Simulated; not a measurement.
SnO

The calculation's input:

```
crystal:
  lattice:
    - [4.1064876383, 0.0, 0.0]
    - [0.0, 4.1064876383, 0.0]
    - [0.0, 0.0, 4.230503565]
  atoms:
    - { symbol: Sn, position: [0.0, 0.5, 0.2457459271] }
    - { symbol: Sn, position: [0.5, 0.0, 0.7542540729] }
    - { symbol: O, position: [0.0, 0.0, 0.0] }
    - { symbol: O, position: [0.5, 0.5, 0.0] }
basis:
  ecutwfc: 520.0
kpoints:
  mp_grid: { grid: [12, 12, 10] }
hamiltonian:
  xc: lda
scf:
  occupations: { method: gaussian, width: 0.15 }
output:
  forces: true
  stress: true
  eigenvalues: true
  write_density: true
  write_potential: true
  elf: true
  volumetric_format: npy
```

Run with:

```sh
dft run input.yaml --threads 1 --pin off --max-ram 2048MiB --backend cpu --events-out ev --progress --plain --runs-dir out
```

Below, planes, directions and counts refer to the conventional cell (a = 4.11 Å, b = 4.11 Å, c = 4.23 Å, α = 90.00°, β = 90.00°, γ = 90.00°).

Space group P4/nmm; not relaxed (largest force 0.4 eV/Å); computed pressure about −9 GPa in this cell.

Method: DFT LDA, scalar-relativistic, plane waves, PAW.

Core electrons are frozen (PAW), and the valence fields are smoothed inside the atomic spheres.

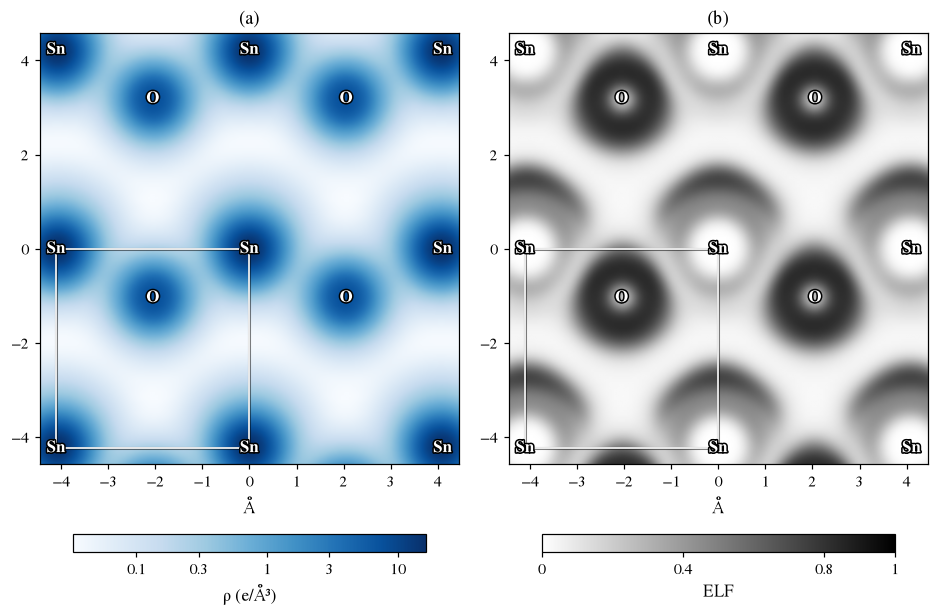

Figure 1. (a) valence charge density (pseudo); (b) electron localisation function on the (010) plane of the conventional cell.

Describe what can be read from this map.

Answer. The section cuts through Sn and O sites. Sn–O (2.30 Å): ρ is about 0.41 e/Å³ halfway; the ELF peaks at about 0.85 in the valence shell of O, 0.6 Å from its nucleus, and drops to about 0.20 between the two atoms (no shared electron pair shows on this line). Between the atoms the lowest density in this plane is 0.03 e/Å³.

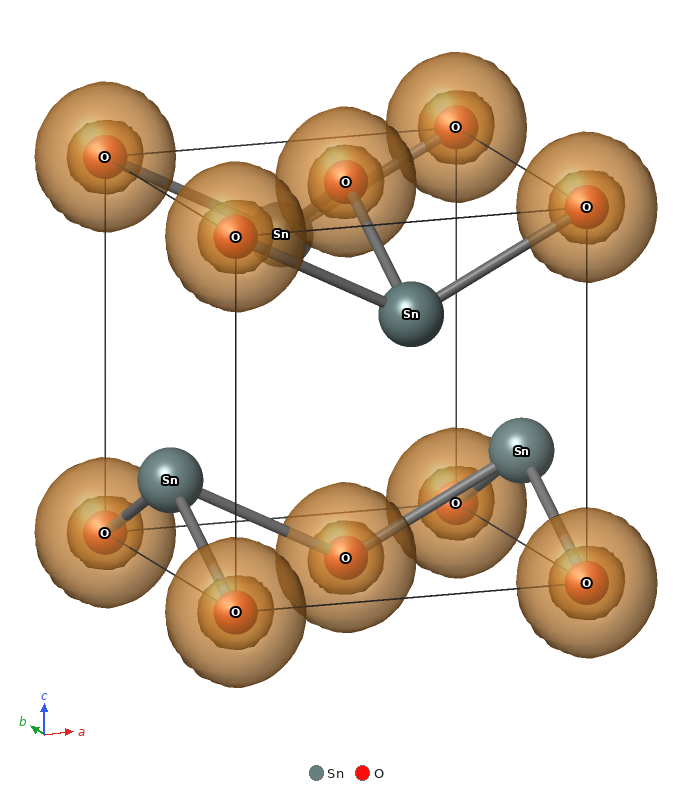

Figure 2. Isosurface of the electron localisation function at 0.75 (orange), seen slightly off an axis. Core shells and regions of very low density are left out. Sticks mark near contacts.

Describe the localisation domains.

Answer. At this value the surface marks out two regions wrapped around O (the valence shell of each), counted in one cell of 4 atoms. Any copies at cell faces, edges or corners count once.

Does the calculation make it a metal, or give it a gap?

Answer. It is gapped, with a Kohn–Sham gap of 0.81 eV on the k-point mesh, an upper bound to the gap of this method.

Run time: the LDA single point behind this (4 atoms in its input) took 11 s on one thread of Intel Xeon 6975P-C (Granite Rapids), with a peak memory of 0.58 GiB. The host was shared, so the time is rough. The program was a development build.
